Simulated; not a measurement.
# Direct or indirect: ZnS (F-43m)

```cif
data_structure
_symmetry_space_group_name_H-M 'P 1'
_symmetry_Int_Tables_number 1
_cell_length_a 3.8212
_cell_length_b 3.8212
_cell_length_c 3.8212
_cell_angle_alpha 60.000
_cell_angle_beta 60.000
_cell_angle_gamma 60.000
_cell_volume 39.45
loop_
_atom_site_label
_atom_site_type_symbol
_atom_site_fract_x
_atom_site_fract_y
_atom_site_fract_z
_atom_site_occupancy
Zn1 Zn 0.75000 0.75000 0.75000 1
S1 S 0.00000 0.00000 0.00000 1
```

Method: PBE, independent particles, without spin-orbit coupling, line width 0.1 eV (Gaussian). The band structure gives a fundamental gap of 2.11 eV. The spectrum of vertical transitions near the edge:

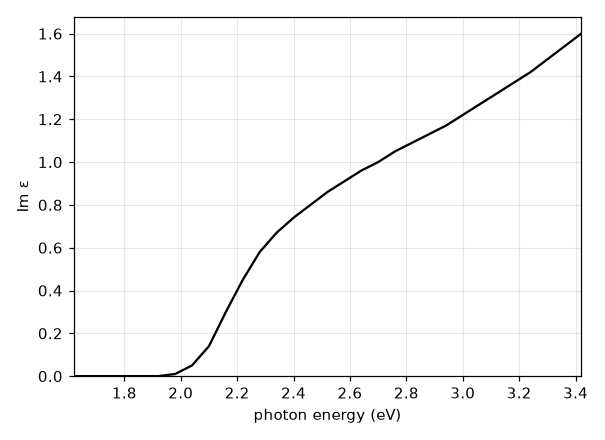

**Question.** Is the gap direct or indirect, and about where do vertical transitions set in?

**Answer.** Direct: the band path has its least direct gap at the fundamental one, 2.11 eV, and the curves rise from there. Lines are broadened by 0.1 eV, which spreads the edge.

Run times and hardware (PBE, ZnS, 2 atoms, k-mesh 8×8×8, cutoff 420 eV), all on 4 threads of Intel Xeon at 2.50GHz (Skylake/Cascade Lake), shared host:

| run | dense mesh | wall time |
| --- | --- | --- |
| SCF and bands | – | 2.2 s |
| SCF and optical response | 8×8×8 | 7 s |

[Logs are printed without paths, hosts, clocks, repeated set-up lines and the standing remarks that a program may print on its own settings, such as how far it seeks lower states.]
